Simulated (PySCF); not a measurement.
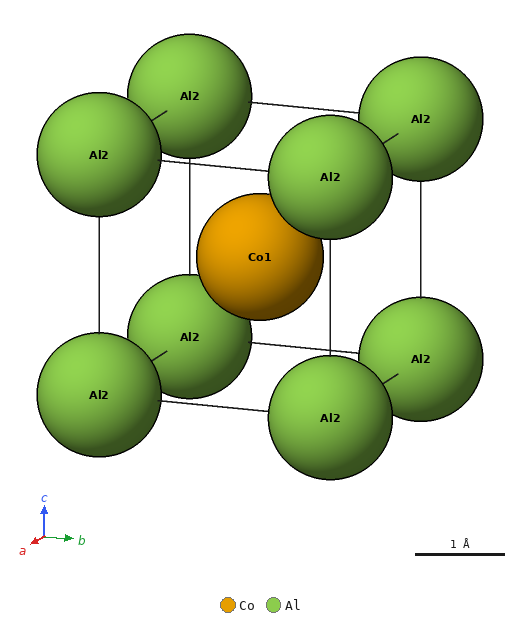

The input geometry (spheres-only view of the cell of the calculation, seen slightly off an axis; atoms are numbered from 1 in the order of the input). An atom can appear more than once, as a periodic image.

AlCo: charges calculation (part 1 of 2)

- system: AlCo (Pm-3m, 2 atoms in the cell)
- method: Kohn-Sham DFT of a periodic cell in Gaussian orbitals, LDA, DZVP-MOLOPT-SR/GTH-PBE, spin-polarised (PySCF 2.14.0)

The structure derives from a Materials Project entry. It belongs to a series of runs on one base structure; here: functional = LDA.

Input file:
```python
import json
import numpy as np
from pyscf.pbc import gto, scf, dft, df
from pyscf.pbc.tools import pyscf_ase
import spglib
from ase import Atoms
from ase.io import read

conv = read('AlCo.cif')
a, x, z = spglib.find_primitive((conv.cell[:], conv.get_scaled_positions(), conv.numbers), symprec=1e-4)
atoms = Atoms(z, cell=a, scaled_positions=x, pbc=True)
cell = pyscf_ase.cell_from_ase(atoms)
cell.basis = {'Al': 'DZVP-MOLOPT-SR-GTH-q3', 'Co': 'DZVP-MOLOPT-SR-GTH-q17'}
cell.pseudo = {'Al': 'GTH-PBE-q3', 'Co': 'GTH-PBE-q17'}
cell.ke_cutoff = 250  # hartree
cell.exp_to_discard = 0.02
cell.precision = 1e-08
cell.space_group_symmetry = True
cell.symmorphic = False
cell.max_memory = 5880  # MB
cell.verbose = 4
cell.build()

res = {}
kpts = cell.make_kpts([2, 2, 2], space_group_symmetry=True, time_reversal_symmetry=False)
cell.space_group_symmetry = False  # the mesh holds the operations; no search on the supercells of the integral code
mf = dft.KUKS(cell, kpts, xc='LDA_X,LDA_C_PW')
mf = mf.multigrid_numint()
mf = mf.smearing(sigma=0.00183747, method='fermi')  # hartree
mf.conv_tol = 1e-07
mf.max_cycle = 60
mf.damp = 0.85
mf.diis_start_cycle = 12

# start: the atomic guess with the open shell of each site polarised
moments = [2.0, 0.0]
shells = ['d', 'p']
dm = mf.get_init_guess()
dm = dm[0] + dm[1]
pop = np.einsum('kij,kji->i', dm, mf.get_ovlp()).real / len(dm)
p = np.zeros(cell.nao)
for i in range(cell.natm):
    idx = [j for j, l in enumerate(cell.ao_labels(fmt=None)) if l[0] == i and l[2][-1] == shells[i]]
    p[idx] = np.clip(moments[i] / max(pop[idx].sum(), 0.1), -1, 1)
w = (p[:, None] + p) / 2
dm0 = np.array([dm * (1 + w) / 2, dm * (1 - w) / 2])

# first stage: moment held at 2 a cell, wide smearing
sigma, tol, cycles = mf.sigma, mf.conv_tol, mf.max_cycle
mf.nelec = (11 * 8, 9 * 8)
mf.fix_spin, mf.sigma, mf.conv_tol, mf.max_cycle = True, 0.01, 1e-4, 20
mf.kernel(dm0)
dm0 = mf.make_rdm1()
mf.fix_spin, mf.sigma, mf.conv_tol, mf.max_cycle = False, sigma, tol, cycles

mf.kernel(dm0)
res.update(converged=bool(mf.converged), e_tot=mf.e_tot, nelec=cell.nelectron, nao=cell.nao, mesh=list(map(int, cell.mesh)), a=cell.lattice_vectors().tolist(), coords=cell.atom_coords().tolist(),
           mo_energy=[[x.tolist() for x in s] for s in mf.mo_energy], mo_occ=[[x.tolist() for x in s] for s in mf.mo_occ])
res.update(e_free=mf.e_free, e_zero=mf.e_zero)
res.update(kpts=kpts.kpts_scaled_ibz.tolist(), weights=kpts.weights_ibz.tolist())
res['parts'] = {k: float(np.real(v)) for k, v in mf.scf_summary.items() if np.isscalar(v)}
json.dump(res, open('results.json', 'w'))
if not mf.converged:
    raise SystemExit('SCF not converged')

print('levels (eV)')
for i, kp in enumerate(res['kpts'][:40]):
    for s in (0, 1):
        print('k %7.4f %7.4f %7.4f %s ' % (*kp, 'ud'[s]), ' '.join('%.3f' % (x * 27.211386) for x in res['mo_energy'][s][i][:18]))

mf = mf.to_khf()  # unfold to the whole mesh
kpts = mf.kpts
# Mulliken populations
dm, s = np.asarray(mf.make_rdm1()), np.asarray(mf.get_ovlp())
sites = cell.aoslice_by_atom()[:, 2:]
pop = np.einsum('skij,kji->si', dm, s).real / len(kpts)
res['moments'] = [(pop[0] - pop[1])[a0:a1].sum() for a0, a1 in sites]
tot = pop[0] + pop[1]
res['mulliken'] = [cell.atom_charge(i) - tot[a0:a1].sum() for i, (a0, a1) in enumerate(sites)]
print('Mulliken charges', np.round(res['mulliken'], 5))
print('Mulliken moments', np.round(res['moments'], 5))
res['meta_lowdin'] = mf.mulliken_meta()[1].tolist()
res['done'] = True
json.dump(res, open('results.json', 'w'))
```

File AlCo.cif:
```
data_AlCo
_cell_length_a 2.81940321
_cell_length_b 2.81940321
_cell_length_c 2.81940321
_cell_angle_alpha 90.00000000
_cell_angle_beta 90.00000000
_cell_angle_gamma 90.00000000
_space_group_name_H-M_alt 'Pm-3m'
_space_group_name_Hall '-P 4 2 3'
_space_group_IT_number 221
loop_
_space_group_symop_operation_xyz
'x,y,z'
'-x,-y,-z'
'-y,x,z'
'y,-x,-z'
'-x,-y,z'
'x,y,-z'
'y,-x,z'
'-y,x,-z'
'x,-y,-z'
'-x,y,z'
'-y,-x,-z'
'y,x,z'
'-x,y,-z'
'x,-y,z'
'y,x,-z'
'-y,-x,z'
'z,x,y'
'-z,-x,-y'
'z,-y,x'
'-z,y,-x'
'z,-x,-y'
'-z,x,y'
'z,y,-x'
'-z,-y,x'
'-z,x,-y'
'z,-x,y'
'-z,-y,-x'
'z,y,x'
'-z,-x,y'
'z,x,-y'
'-z,y,x'
'z,-y,-x'
'y,z,x'
'-y,-z,-x'
'x,z,-y'
'-x,-z,y'
'-y,z,-x'
'y,-z,x'
'-x,z,y'
'x,-z,-y'
'-y,-z,x'
'y,z,-x'
'-x,-z,-y'
'x,z,y'
'y,-z,-x'
'-y,z,x'
'x,-z,y'
'-x,z,-y'
loop_
_atom_site_label
_atom_site_type_symbol
_atom_site_symmetry_multiplicity
_atom_site_Wyckoff_symbol
_atom_site_fract_x
_atom_site_fract_y
_atom_site_fract_z
_atom_site_occupancy
Co1 Co 1 b 0.5000000000 0.5000000000 0.5000000000 1
Al1 Al 1 a 0.0000000000 0.0000000000 0.0000000000 1
```

Hardware: 4 threads of AMD EPYC (Zen 3), 32 GiB of memory available, shared host.

Command:
```bash
OMP_NUM_THREADS=4 python -u run.py > log
```

Log:
```
Discarded 0 diffused primitive functions, 0 contracted functions

PySCF version 2.14.0

[INPUT] verbose = 4
[INPUT] num. atoms = 2
[INPUT] num. electrons = 20
[INPUT] charge = 0
[INPUT] spin (= nelec alpha-beta = 2S) = 0
[INPUT] symmetry False subgroup None
[INPUT] Mole.unit = angstrom
[INPUT] Symbol           X                Y                Z      unit          X                Y                Z       unit  Magmom
[INPUT]  1 Co     1.409701605000   1.409701605000   1.409701605000 AA    2.663949950810   2.663949950810   2.663949950810 Bohr   0.0
[INPUT]  2 Al     0.000000000000   0.000000000000   0.000000000000 AA    0.000000000000   0.000000000000   0.000000000000 Bohr   0.0

nuclear repulsion = -87.0241685233421
number of shells = 7
number of NR pGTOs = 132
number of NR cGTOs = 39
basis = {'Al': 'DZVP-MOLOPT-SR-GTH-q3', 'Co': 'DZVP-MOLOPT-SR-GTH-q17'}
ecp = {}
lattice vectors  a1 [5.327899902, 0.000000000, 0.000000000]
                 a2 [0.000000000, 5.327899902, 0.000000000]
                 a3 [0.000000000, 0.000000000, 5.327899902]
dimension = 3
low_dim_ft_type = None
Cell volume = 151.241
exp_to_discard = 0.02
rcut = 27.229878652853927 (nimgs = [6 6 6])
precision = 1e-08
pseudo = {'Al': 'GTH-PBE-q3', 'Co': 'GTH-PBE-q17'}
ke_cutoff = 250
    = [39 39 39] mesh (59319 PWs)
[Cell] Point group symbol:  m-3m
time reversal: False
k-points in IBZ                         weights
  0:  0.000000,  0.000000,  0.000000    1/8
  1:  0.500000,  0.000000,  0.000000    3/8
  2:  0.500000,  0.500000,  0.000000    3/8
  3:  0.500000,  0.500000,  0.500000    1/8

******** <class 'pyscf.pbc.scf.smearing.SmearingKsymAdaptedKUKS'> ********
method = SmearingKsymAdaptedKUKS
initial guess = minao
damping factor = 0.85
level_shift factor = 0
DIIS = <class 'pyscf.scf.diis.CDIIS'>
diis_start_cycle = 12
diis_space = 8
diis_damp = 0
SCF conv_tol = 0.0001
SCF conv_tol_grad = None
SCF max_cycles = 20
direct_scf = True
direct_scf_tol = 1e-13

******** PBC SCF flags ********
N kpts (BZ) = 8
N kpts (IBZ) = 4
Exchange divergence treatment (exxdiv) = ewald
    madelung (= occupied orbital energy shift) = 0.26626790404021566
    Total energy shift due to Ewald probe charge = -1/2 * Nelec*madelung = -2.6626790404
DF object = <pyscf.pbc.df.fft.FFTDF object>
number of electrons per unit cell  alpha = 88 beta = 72
XC functionals = LDA_X,LDA_C_PW
small_rho_cutoff = 0
Uniform grid, mesh = [39 39 39]
Set gradient conv threshold to 0.01
nelec by numeric integration = [11.0008567   9.00102093]
init E= -146.985411663303
    sigma = 0.01  Optimized mu_alpha = 0.961286814309  entropy = 1.68726215798
    sigma = 0.01  Optimized mu_beta  = 0.807726333445  entropy = 1.68726215798
nelec by numeric integration = [11.  9.]
    Total E(T) = -138.262022337452  Free energy = -138.278894959032  E0 = -138.270458648242
cycle= 1 E= -138.262022337452  delta_E= 8.72  |g|= 15.3  |ddm|= 32.9
    sigma = 0.01  Optimized mu_alpha = 0.652199441937  entropy = 1.08362427827
    sigma = 0.01  Optimized mu_beta  = 0.618920798379  entropy = 1.08362427827
nelec by numeric integration = [11.  9.]
    Total E(T) = -146.923545357199  Free energy = -146.934381599982  E0 = -146.92896347859
cycle= 2 E= -146.923545357199  delta_E= -8.66  |g|= 2.88  |ddm|= 32.4
    sigma = 0.01  Optimized mu_alpha = 0.622626276315  entropy = 1.45568668452
    sigma = 0.01  Optimized mu_beta  = 0.541884164118  entropy = 1.45568668452
nelec by numeric integration = [11.  9.]
    Total E(T) = -147.239894555218  Free energy = -147.254451422063  E0 = -147.247172988641
cycle= 3 E= -147.239894555218  delta_E= -0.316  |g|= 0.677  |ddm|= 1.61
    sigma = 0.01  Optimized mu_alpha = 0.616941224993  entropy = 1.47609227777
    sigma = 0.01  Optimized mu_beta  = 0.523597548292  entropy = 1.47609227777
nelec by numeric integration = [11.  9.]
    Total E(T) = -147.257360211067  Free energy = -147.272121133844  E0 = -147.264740672456
cycle= 4 E= -147.257360211067  delta_E= -0.0175  |g|= 0.221  |ddm|= 0.318
    sigma = 0.01  Optimized mu_alpha = 0.615609236599  entropy = 1.47288136829
    sigma = 0.01  Optimized mu_beta  = 0.518961559273  entropy = 1.47288136829
nelec by numeric integration = [11.  9.]
    Total E(T) = -147.258998342648  Free energy = -147.273727156331  E0 = -147.266362749489
cycle= 5 E= -147.258998342648  delta_E= -0.00164  |g|= 0.127  |ddm|= 0.0945
    sigma = 0.01  Optimized mu_alpha = 0.615311728045  entropy = 1.46528967501
    sigma = 0.01  Optimized mu_beta  = 0.517821514785  entropy = 1.46528967501
nelec by numeric integration = [11.  9.]
    Total E(T) = -147.259459786697  Free energy = -147.274112683447  E0 = -147.266786235072
cycle= 6 E= -147.259459786697  delta_E= -0.000461  |g|= 0.0985  |ddm|= 0.0507
    sigma = 0.01  Optimized mu_alpha = 0.615256121032  entropy = 1.45760806824
    sigma = 0.01  Optimized mu_beta  = 0.517580833896  entropy = 1.45760806824
nelec by numeric integration = [11.  9.]
    Total E(T) = -147.25974607555  Free energy = -147.274322156233  E0 = -147.267034115892
cycle= 7 E= -147.25974607555  delta_E= -0.000286  |g|= 0.08  |ddm|= 0.0382
    sigma = 0.01  Optimized mu_alpha = 0.615243981929  entropy = 1.45083834981
    sigma = 0.01  Optimized mu_beta  = 0.517557173668  entropy = 1.45083834981
nelec by numeric integration = [11.  9.]
    Total E(T) = -147.259951435106  Free energy = -147.274459818604  E0 = -147.267205626855
cycle= 8 E= -147.259951435106  delta_E= -0.000205  |g|= 0.0653  |ddm|= 0.0305
    sigma = 0.01  Optimized mu_alpha = 0.615229434181  entropy = 1.44505233262
    sigma = 0.01  Optimized mu_beta  = 0.51757484171  entropy = 1.44505233262
nelec by numeric integration = [11.  9.]
    Total E(T) = -147.260102292027  Free energy = -147.274552815353  E0 = -147.26732755369
cycle= 9 E= -147.260102292027  delta_E= -0.000151  |g|= 0.0533  |ddm|= 0.0246
    sigma = 0.01  Optimized mu_alpha = 0.615205265011  entropy = 1.44012136444
    sigma = 0.01  Optimized mu_beta  = 0.517591873351  entropy = 1.44012136444
nelec by numeric integration = [11.  9.]
    Total E(T) = -147.260214912901  Free energy = -147.274616126546  E0 = -147.267415519724
cycle= 10 E= -147.260214912901  delta_E= -0.000113  |g|= 0.0435  |ddm|= 0.0199
    sigma = 0.01  Optimized mu_alpha = 0.615173199909  entropy = 1.43590073701
    sigma = 0.01  Optimized mu_beta  = 0.517600832243  entropy = 1.43590073701
nelec by numeric integration = [11.  9.]
    Total E(T) = -147.260300481837  Free energy = -147.274659489207  E0 = -147.267479985522
cycle= 11 E= -147.260300481837  delta_E= -8.56e-05  |g|= 0.0356  |ddm|= 0.0161
    sigma = 0.01  Optimized mu_alpha = 0.614914306412  entropy = 1.41395595047
    sigma = 0.01  Optimized mu_beta  = 0.517602101152  entropy = 1.41395595047
nelec by numeric integration = [11.  9.]
    Total E(T) = -147.260615218279  Free energy = -147.274754777784  E0 = -147.267684998032
cycle= 12 E= -147.260615218279  delta_E= -0.000315  |g|= 0.00984  |ddm|= 0.0872
    sigma = 0.01  Optimized mu_alpha = 0.614599866171  entropy = 1.40732997739
    sigma = 0.01  Optimized mu_beta  = 0.517402440765  entropy = 1.40732997739
nelec by numeric integration = [11.  9.]
    Total E(T) = -147.260687598754  Free energy = -147.274760898528  E0 = -147.267724248641
cycle= 13 E= -147.260687598754  delta_E= -7.24e-05  |g|= 0.0028  |ddm|= 0.0322
```
